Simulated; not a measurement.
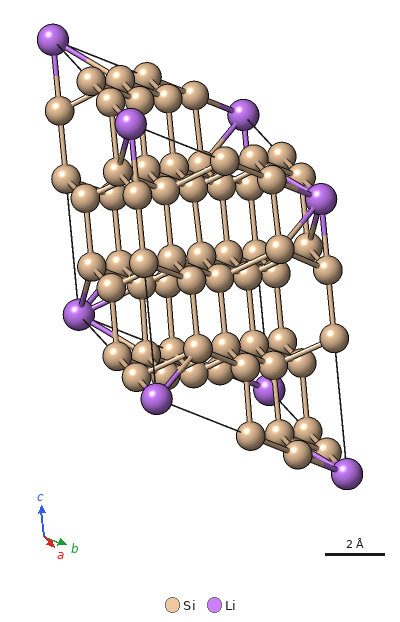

Fig. 1: The structure as given in the input (ball-and-stick view of the cell of the calculation, seen slightly off an axis). Near neighbours in the crystal (not all of them lie inside the picture): Si has 4 Si at 2.35 to 2.36 Å; Si has 1 Li at 2.45 to 2.75 Å and 4 Si at 2.35 to 2.40 Å; Li has 10 Si at 2.45 to 2.75 Å.

**LiSi$_{32}$ (charge +1): nudged elastic band (part 1 of 3)**

System: LiSi$_{32}$ (defect cell, 33 atoms in the cell, total charge +1).
Method: DFT PBE, scalar-relativistic, plane waves, PAW, no spin polarisation.

The structure derives from an entry of the Crystallography Open Database.

Input file
```yaml
crystal:
  lattice:
    - [-5.4696767048, 5.4696767048, -5.4696767048]
    - [5.4696767048, 5.4696767048, 5.4696767048]
    - [5.4696767048, -5.4696767048, -5.4696767048]
  atoms:
    - { symbol: Si, position: [0.2494615118, 0.7490035153, 0.7490063774] }
    - { symbol: Si, position: [6.8609e-06, 2.7189e-06, 0.7415030521] }
    - { symbol: Si, position: [0.4995441874, 0.7505198599, 0.4995456147] }
    - { symbol: Si, position: [0.7490086338, 0.2494663898, 0.7490099935] }
    - { symbol: Si, position: [0.2509697483, 1.5216e-06, 0.5004557533] }
    - { symbol: Si, position: [0.4995456011, 0.4995440845, 0.7505145243] }
    - { symbol: Si, position: [3.0086e-06, 0.2509828621, 0.5004599433] }
    - { symbol: Si, position: [0.74900653, 0.7490050032, 0.249465815] }
    - { symbol: Si, position: [0.5004543264, 1.383e-06, 0.2509773845] }
    - { symbol: Si, position: [0.7505099526, 0.4995454896, 0.4995484591] }
    - { symbol: Si, position: [6.2624e-06, 0.7415220808, 6.5802e-06] }
    - { symbol: Si, position: [0.2584585848, 0.2584552998, 0.2584591207] }
    - { symbol: Si, position: [3.1572e-06, 0.5004570237, 0.2509740429] }
    - { symbol: Si, position: [0.7414859053, 2.7999e-06, 7.185e-06] }
    - { symbol: Si, position: [0.500456748, 0.2509843037, 4.2231e-06] }
    - { symbol: Si, position: [0.2509679372, 0.5004552688, 4.5572e-06] }
    - { symbol: Si, position: [0.2500057554, 0.4999967579, 0.750008236] }
    - { symbol: Si, position: [-5.1657e-06, 0.7487940137, 0.7487924437] }
    - { symbol: Si, position: [0.5061805794, 0.5061900484, 0.5061856875] }
    - { symbol: Si, position: [0.7487917197, -2.4649e-06, 0.7487960221] }
    - { symbol: Si, position: [0.250000224, 0.7500022605, 0.4999964009] }
    - { symbol: Si, position: [0.4999945876, 0.2500006257, 0.7499994792] }
    - { symbol: Si, position: [-1.9075e-05, -9.3753e-06, 0.4937663842] }
    - { symbol: Si, position: [0.750005581, 0.4999972172, 0.2500087115] }
    - { symbol: Si, position: [0.4999938935, 0.7499993743, 0.2500005208] }
    - { symbol: Si, position: [0.749999776, 0.2500033036, 0.4999976388] }
    - { symbol: Si, position: [-1.89756e-05, 0.493780728, -1.38294e-05] }
    - { symbol: Si, position: [0.2512035924, -4.0793e-06, 0.2512064582] }
    - { symbol: Si, position: [-9.9402e-06, 0.2512040078, 0.2512040631] }
    - { symbol: Si, position: [0.7487885286, 0.7487944113, -2.4475e-06] }
    - { symbol: Si, position: [0.4937534639, -9.3689e-06, -1.38492e-05] }
    - { symbol: Si, position: [0.2512013835, 0.2512041341, -5.6678e-06] }
    - { symbol: Li, position: [-0.0001018861, -3.56903e-05, -6.87916e-05] }
total_charge: 1
basis:
  ecutwfc: 420
  xc_grid: 2
kpoints:
  mp_grid: { grid: [2, 2, 2], shift: [0.5, 0.5, 0.5] }
hamiltonian:
  xc: pbe
scf:
  occupations: { method: gaussian, width: 0.02 }
output:
  forces: true
neb:
  images: 5
  f_tol: 0.05
  max_iterations: 70
  order_check: false
  final_atoms:
    - { symbol: Si, position: [0.2500087115, 0.7500031305, 0.7500114942] }
    - { symbol: Si, position: [-5.6678e-06, -0.0012070513, 0.7487901981] }
    - { symbol: Si, position: [0.4937663842, 0.7437854592, 0.4937757596] }
    - { symbol: Si, position: [0.7487960221, 0.2500043024, 0.748798487] }
    - { symbol: Si, position: [0.2500005208, 6.6273e-06, 0.5000011464] }
    - { symbol: Si, position: [0.4999964009, 0.4999961768, 0.7499941404] }
    - { symbol: Si, position: [-1.38294e-05, 0.2500051462, 0.5062054426] }
    - { symbol: Si, position: [0.750008236, 0.7500024807, 0.2500114782] }
    - { symbol: Si, position: [0.4999976388, -2.1372e-06, 0.2499943352] }
    - { symbol: Si, position: [0.7499994792, 0.5000048916, 0.4999988536] }
    - { symbol: Si, position: [-1.38492e-05, 0.7562326869, -4.4803e-06] }
    - { symbol: Si, position: [0.2512064582, 0.2500028658, 0.2512105374] }
    - { symbol: Si, position: [-2.4475e-06, 0.5012090239, 0.2512031412] }
    - { symbol: Si, position: [0.7487924437, -0.0012023906, -1.5699e-06] }
    - { symbol: Si, position: [0.5061856875, 0.2500051081, -4.3609e-06] }
    - { symbol: Si, position: [0.2512040631, 0.5012140033, 5.53e-08] }
    - { symbol: Si, position: [0.2509740429, 0.5009708857, 0.7505170193] }
    - { symbol: Si, position: [4.2231e-06, 0.7495474751, 0.7490199193] }
    - { symbol: Si, position: [0.5004557533, 0.4994860051, 0.5004542317] }
    - { symbol: Si, position: [0.7415030521, -0.0085038088, 0.7415003332] }
    - { symbol: Si, position: [0.249465815, 0.750459285, 0.5004608118] }
    - { symbol: Si, position: [0.4995456147, 0.2500014273, 0.7490257548] }
    - { symbol: Si, position: [4.5572e-06, -0.0009633799, 0.4995492884] }
    - { symbol: Si, position: [0.7505145243, 0.5009689232, 0.2509704397] }
    - { symbol: Si, position: [0.5004599433, 0.7504569346, 0.2494770811] }
    - { symbol: Si, position: [0.7490099935, 0.2500013597, 0.4995436037] }
    - { symbol: Si, position: [7.185e-06, 0.5085212797, 4.3851e-06] }
    - { symbol: Si, position: [0.2509773845, 0.0005230582, 0.2509760015] }
    - { symbol: Si, position: [6.5802e-06, 0.2500003179, 0.2584844994] }
    - { symbol: Si, position: [0.7490063774, 0.7495448657, 2.8622e-06] }
    - { symbol: Si, position: [0.4995484591, -0.0009614936, 2.9694e-06] }
    - { symbol: Si, position: [0.2584591207, 0.250000536, 3.821e-06] }
    - { symbol: Li, position: [-6.87916e-05, 0.2500330945, -3.31013e-05] }
```

Run on 4 threads of Intel Xeon (Granite Rapids), 32 GiB of memory available, shared host.

Launched with:
```bash
dft run input.yaml --threads 4 --pin off --max-ram 10240MiB --backend cpu --events-out ev --progress --plain --runs-dir out
```

What the program printed
```
Warning: neb: disabling space-group detection — the band's intermediate images generally break the endpoint symmetry, so no spatial operation reduces the k-mesh or symmetrises the density, except that a semilocal band can use its path's symmetry ahead of convergence; time reversal is kept, so that k and −k are solved as one point where they differ and the mesh holds both, and exact exchange and, on two spinor components, a DFT+U term hold to it where the run has them: on two components no moment then forms, and a state that bears one, which a typed moment (crystal.atoms[].spin; refused beside efield: under a hybrid functional) reaches, can lie lower, under hf by electronvolts; crystal.symmetry.detect: false (a key that needs symmetry detection or time reversal refuses this as the deck is read) with time_reversal: false beside it drops time reversal too
Engine: dft, x86_64-unknown-linux-gnu
Pseudopotentials: kind: paw
Pseudopotential: Si, paw, valence charge 4, recommended cutoff 420 eV (normal), Si.paw
Pseudopotential: Li, paw, valence charge 3, recommended cutoff 420 eV (normal), Li.paw
Functional definition: PBE
  parameter kappa = 0.804
  parameter beta = 0.06672455060314922
  exchange = pbe_x(kappa = kappa, mu = beta*pi^2/3)
  correlation = pbe_c(beta = beta)
parallel-image band execution: 4 concurrent image workers
NEB image 0
Crystal: 33 atoms, lattice volume = 654.553 Å³
Basis set: ecut = 420 eV, 12839 PW (Γ), exchange–correlation on 128×128×128 points (8 copies of the dense FFT grid, shifted against one another)
Bands: 98, of which v1, the nominal top of the filled ones, is band 65 counted from 1 (64 counted from 0)
Symmetry: 1 space group operations
k-points: 4 of 8 (time reversal used)
Non-local potential: Si, projectors of the file, l = 0: 2, l = 1: 2, l = 2: 2
Non-local potential: Li, projectors of the file, l = 0: 3, l = 1: 2, l = 2: 1
PAW form: soft (Blöchl's): semilocal exchange-correlation on the pseudo side does not see the compensation charge
PAW one-centre angular grid: Si, 110 points (default); XC on 64 Gauss nodes
PAW one-centre angular grid: Li, 110 points (default); XC on 64 Gauss nodes
Initial density: superposition of atomic densities (neutral atoms scaled as one to the charged cell's electrons: chi_scale 0, normalization atom), corrected by the library's trained network
Initial wavefunctions: pseudopotential atomic-orbital guess
Functional: x = pbe(κ = 0.804, μ = 0.2195149727645171), c = pbe(β = 0.06672455060314922)
SCF iter   1: F=—  HF=-20557.106366 eV  |F-HF|=—  |Δ(HF+E_count)|=         —  Δρ=1.73e-3  dr2=5.27e-2  ethr=1.77e-3  ⟨swp⟩=6.2  Hψ=1846  notcnv=0  defer=42
preconditioner: auto → Resta (q_TF=auto, 2.084 Å⁻¹)  ε∞=5.4  [insulator: Δε(μ)=1.361 eV  Ē_g=7.851 eV  σ=0.020 eV  W_gap=1.00  n_scr=86 (ndim 8)  ℏωp=16.4 eV  f_vac=0.000  D(μ)=0.00/eV (n_scr^D=0)  ε∞_Penn≈5.4]
SCF iter   2: F=—  HF=-20557.100043 eV  |F-HF|=—  |Δ(HF+E_count)|=   6.32e-3  Δρ=9.01e-4  dr2=9.73e-3  ethr=4.05e-5  ⟨swp⟩=3.0  Hψ=525  notcnv=0  defer=92
SCF iter   3: F=—  HF=-20557.098821 eV  |F-HF|=—  |Δ(HF+E_count)|=   1.22e-3  Δρ=2.27e-4  dr2=4.46e-4  ethr=7.48e-6  ⟨swp⟩=2.2  Hψ=565  notcnv=0  defer=92
SCF iter   4: F=—  HF=-20557.098888 eV  |F-HF|=—  |Δ(HF+E_count)|=   6.69e-5  Δρ=3.77e-5  dr2=2.07e-5  ethr=3.43e-7  ⟨swp⟩=2.0  Hψ=552  notcnv=0  defer=92
SCF iter   5: F=—  HF=-20557.098624 eV  |F-HF|=—  |Δ(HF+E_count)|=   2.64e-4  Δρ=1.25e-5  dr2=1.09e-6  ethr=1.59e-8  ⟨swp⟩=2.0  Hψ=471  notcnv=0  defer=92
SCF iter   6: F=-20557.098626 eV  HF=-20557.098626 eV  |F-HF|=2.45e-8  |Δ(HF+E_count)|=   2.29e-6  Δρ=1.72e-6  dr2=3.08e-8  ethr=7.69e-11  ⟨swp⟩=4.0  Hψ=1184  notcnv=0
SCF 1 converged in 6 iterations: F = -20557.098626 eV  dr2 = 3.08e-8
  greatest PAW one-centre occupation: 1.000 electrons in one spin orbital (limit 2), on the Li atom at site 32 (counted from 0), in its partial waves of l = 0
NSCF: frozen V_eff on 4 k-points
NEB image 6
SCF iter   1: F=—  HF=-20557.106390 eV  |F-HF|=—  |Δ(HF+E_count)|=         —  Δρ=1.73e-3  dr2=5.27e-2  ethr=1.77e-3  ⟨swp⟩=6.2  Hψ=1846  notcnv=0  defer=43
SCF iter   2: F=—  HF=-20557.100041 eV  |F-HF|=—  |Δ(HF+E_count)|=   6.35e-3  Δρ=9.01e-4  dr2=9.72e-3  ethr=4.05e-5  ⟨swp⟩=3.0  Hψ=525  notcnv=0  defer=92
SCF iter   3: F=—  HF=-20557.098821 eV  |F-HF|=—  |Δ(HF+E_count)|=   1.22e-3  Δρ=2.27e-4  dr2=4.46e-4  ethr=7.48e-6  ⟨swp⟩=2.2  Hψ=565  notcnv=0  defer=92
SCF iter   4: F=—  HF=-20557.098878 eV  |F-HF|=—  |Δ(HF+E_count)|=   5.71e-5  Δρ=3.76e-5  dr2=2.07e-5  ethr=3.43e-7  ⟨swp⟩=2.0  Hψ=552  notcnv=0  defer=92
SCF iter   5: F=—  HF=-20557.098624 eV  |F-HF|=—  |Δ(HF+E_count)|=   2.54e-4  Δρ=1.25e-5  dr2=1.08e-6  ethr=1.59e-8  ⟨swp⟩=2.0  Hψ=471  notcnv=0  defer=92
SCF iter   6: F=-20557.098626 eV  HF=-20557.098626 eV  |F-HF|=2.53e-8  |Δ(HF+E_count)|=   2.28e-6  Δρ=1.71e-6  dr2=2.95e-8  ethr=7.69e-11  ⟨swp⟩=4.0  Hψ=1184  notcnv=0
SCF 2 converged in 6 iterations: F = -20557.098626 eV  dr2 = 2.95e-8
[... from here on the iterations of each SCF are left out, up to the last one ...]
NSCF: frozen V_eff on 4 k-points
NEB end point (image 0): max|allowed force component| = 1.703e-3 eV/Å (the criterion of neb.relax_end_points is 1.000e-2)
NEB end point (image 6): max|allowed force component| = 1.696e-3 eV/Å (the criterion of neb.relax_end_points is 1.000e-2)
NEB image 1
preconditioner: auto → Resta (q_TF=auto, 2.084 Å⁻¹)  ε∞=5.4  [insulator: Δε(μ)=1.345 eV  Ē_g=7.852 eV  σ=0.020 eV  W_gap=1.00  n_scr=86 (ndim 8)  ℏωp=16.4 eV  f_vac=0.000  D(μ)=0.00/eV (n_scr^D=0)  ε∞_Penn≈5.4]
SCF 3 converged in 7 iterations: F = -20556.889219 eV  dr2 = 3.31e-9
NEB image 2
preconditioner: auto → Resta (q_TF=auto, 2.084 Å⁻¹)  ε∞=5.4  [insulator: Δε(μ)=1.315 eV  Ē_g=7.852 eV  σ=0.020 eV  W_gap=1.00  n_scr=86 (ndim 8)  ℏωp=16.4 eV  f_vac=0.000  D(μ)=0.00/eV (n_scr^D=0)  ε∞_Penn≈5.4]
SCF 4 converged in 7 iterations: F = -20556.525533 eV  dr2 = 3.41e-9
NEB image 3
preconditioner: auto → Resta (q_TF=auto, 2.084 Å⁻¹)  ε∞=5.4  [insulator: Δε(μ)=1.300 eV  Ē_g=7.851 eV  σ=0.020 eV  W_gap=1.00  n_scr=86 (ndim 8)  ℏωp=16.4 eV  f_vac=0.000  D(μ)=0.00/eV (n_scr^D=0)  ε∞_Penn≈5.4]
SCF 5 converged in 7 iterations: F = -20556.350086 eV  dr2 = 3.43e-9
NEB image 4
SCF 6 converged in 7 iterations: F = -20556.526003 eV  dr2 = 3.37e-9
NEB image 5
SCF 7 converged in 7 iterations: F = -20556.889716 eV  dr2 = 3.26e-9
NEB iter   1: max|band force component| = 7.529e-1 eV/Å  barrier→ = 0.7485 eV  barrier← = 0.7485 eV  Δτ_max = 0.0387 Å  (47 SCF iters)
NEB image 1
Initial density: handed on by an earlier stage of this run
Initial wavefunctions: those handed on with the density
preconditioner: auto → Resta (q_TF=auto, 2.084 Å⁻¹)  ε∞=5.4  [insulator: Δε(μ)=1.356 eV  Ē_g=7.848 eV  σ=0.020 eV  W_gap=1.00  n_scr=86 (ndim 8)  ℏωp=16.4 eV  f_vac=0.000  D(μ)=0.00/eV (n_scr^D=0)  ε∞_Penn≈5.4]
SCF 8 converged in 6 iterations: F = -20556.929282 eV  dr2 = 1.27e-8
NEB image 2
preconditioner: auto → Resta (q_TF=auto, 2.084 Å⁻¹)  ε∞=5.4  [insulator: Δε(μ)=1.340 eV  Ē_g=7.848 eV  σ=0.020 eV  W_gap=1.00  n_scr=86 (ndim 8)  ℏωp=16.4 eV  f_vac=0.000  D(μ)=0.00/eV (n_scr^D=0)  ε∞_Penn≈5.4]
SCF 9 converged in 6 iterations: F = -20556.616377 eV  dr2 = 5.33e-8
NEB image 3
preconditioner: auto → Resta (q_TF=auto, 2.084 Å⁻¹)  ε∞=5.4  [insulator: Δε(μ)=1.331 eV  Ē_g=7.847 eV  σ=0.020 eV  W_gap=1.00  n_scr=86 (ndim 8)  ℏωp=16.4 eV  f_vac=0.000  D(μ)=0.00/eV (n_scr^D=0)  ε∞_Penn≈5.4]
SCF 10 converged in 6 iterations: F = -20556.465644 eV  dr2 = 7.18e-8
NEB image 4
preconditioner: auto → Resta (q_TF=auto, 2.084 Å⁻¹)  ε∞=5.4  [insulator: Δε(μ)=1.341 eV  Ē_g=7.848 eV  σ=0.020 eV  W_gap=1.00  n_scr=86 (ndim 8)  ℏωp=16.4 eV  f_vac=0.000  D(μ)=0.00/eV (n_scr^D=0)  ε∞_Penn≈5.4]
SCF 11 converged in 6 iterations: F = -20556.616928 eV  dr2 = 5.31e-8
NEB image 5
SCF 12 converged in 6 iterations: F = -20556.929884 eV  dr2 = 1.63e-8
NEB iter   2: max|band force component| = 2.381e-1 eV/Å  barrier→ = 0.6330 eV  barrier← = 0.6330 eV  CI = image 3  Δτ_max = 0.0161 Å  (30 SCF iters)
NEB image 1
preconditioner: auto → Resta (q_TF=auto, 2.084 Å⁻¹)  ε∞=5.4  [insulator: Δε(μ)=1.353 eV  Ē_g=7.848 eV  σ=0.020 eV  W_gap=1.00  n_scr=86 (ndim 8)  ℏωp=16.4 eV  f_vac=0.000  D(μ)=0.00/eV (n_scr^D=0)  ε∞_Penn≈5.4]
SCF 13 converged in 5 iterations: F = -20556.931322 eV  dr2 = 1.12e-8
NEB image 2
preconditioner: auto → Resta (q_TF=auto, 2.084 Å⁻¹)  ε∞=5.4  [insulator: Δε(μ)=1.332 eV  Ē_g=7.846 eV  σ=0.020 eV  W_gap=1.00  n_scr=86 (ndim 8)  ℏωp=16.4 eV  f_vac=0.000  D(μ)=0.00/eV (n_scr^D=0)  ε∞_Penn≈5.4]
SCF 14 converged in 5 iterations: F = -20556.624902 eV  dr2 = 3.62e-8
NEB image 3
preconditioner: auto → Resta (q_TF=auto, 2.084 Å⁻¹)  ε∞=5.4  [insulator: Δε(μ)=1.321 eV  Ē_g=7.845 eV  σ=0.020 eV  W_gap=1.00  n_scr=86 (ndim 8)  ℏωp=16.4 eV  f_vac=0.000  D(μ)=0.00/eV (n_scr^D=0)  ε∞_Penn≈5.4]
SCF 15 converged in 5 iterations: F = -20556.477948 eV  dr2 = 5.85e-8
NEB image 4
SCF 16 converged in 5 iterations: F = -20556.625080 eV  dr2 = 3.21e-8
NEB image 5
iter 1 solved again at ethr=9.23e-7 eV; its pass at ethr=3.10e-3 eV (dr2=1.20e-3 eV) is discarded
SCF iter   1: F=—  HF=-20556.932267 eV  |F-HF|=—  |Δ(HF+E_count)|=         —  Δρ=3.43e-4  dr2=1.40e-3  ethr=9.23e-7  ⟨swp⟩=3.5  Hψ=1490  notcnv=0
SCF iter   2: F=—  HF=-20556.932032 eV  |F-HF|=—  |Δ(HF+E_count)|=   2.35e-4  Δρ=1.64e-4  dr2=1.86e-4  ethr=9.23e-7  ⟨swp⟩=2.2  Hψ=554  notcnv=0
SCF iter   3: F=—  HF=-20556.932013 eV  |F-HF|=—  |Δ(HF+E_count)|=   1.94e-5  Δρ=3.97e-5  dr2=7.40e-6  ethr=1.43e-7  ⟨swp⟩=2.8  Hψ=623  notcnv=0
SCF iter   4: F=—  HF=-20556.931727 eV  |F-HF|=—  |Δ(HF+E_count)|=   2.86e-4  Δρ=4.69e-6  dr2=1.80e-7  ethr=5.69e-9  ⟨swp⟩=2.0  Hψ=629  notcnv=0
SCF iter   5: F=-20556.931727 eV  HF=-20556.931727 eV  |F-HF|=7.99e-9  |Δ(HF+E_count)|=   7.99e-8  Δρ=1.11e-6  dr2=1.12e-8  ethr=7.69e-11  ⟨swp⟩=4.0  Hψ=1147  notcnv=0
SCF 17 converged in 5 iterations: F = -20556.931727 eV  dr2 = 1.12e-8
NEB image 1
NSCF: frozen V_eff on 4 k-points
NEB image 2
NSCF: frozen V_eff on 4 k-points
NEB image 4
NSCF: frozen V_eff on 4 k-points
NEB image 5
NSCF: frozen V_eff on 4 k-points
NEB image 3
NSCF: frozen V_eff on 4 k-points
the band table was solved once a step of the walk had ended and its energy, with any forces and stress, was formed, with the checks that follow a solve (2030 applications of the Hamiltonian). They found nothing against the state; the energy, forces and stress were not computed again (output.eigenvalues in the input reference)
NEB iter   3: max|band force component| = 1.125e-2 eV/Å  barrier→ = 0.6207 eV  barrier← = 0.6207 eV  CI = image 3  Δτ_max = 0.0000 Å  (25 SCF iters)
```

The PBE path search behind this (33 atoms in its input) needed 85 s of wall time on 4 threads of Intel Xeon 6975P-C (Granite Rapids). The machine was shared, so the time is rough. The program was a development build.
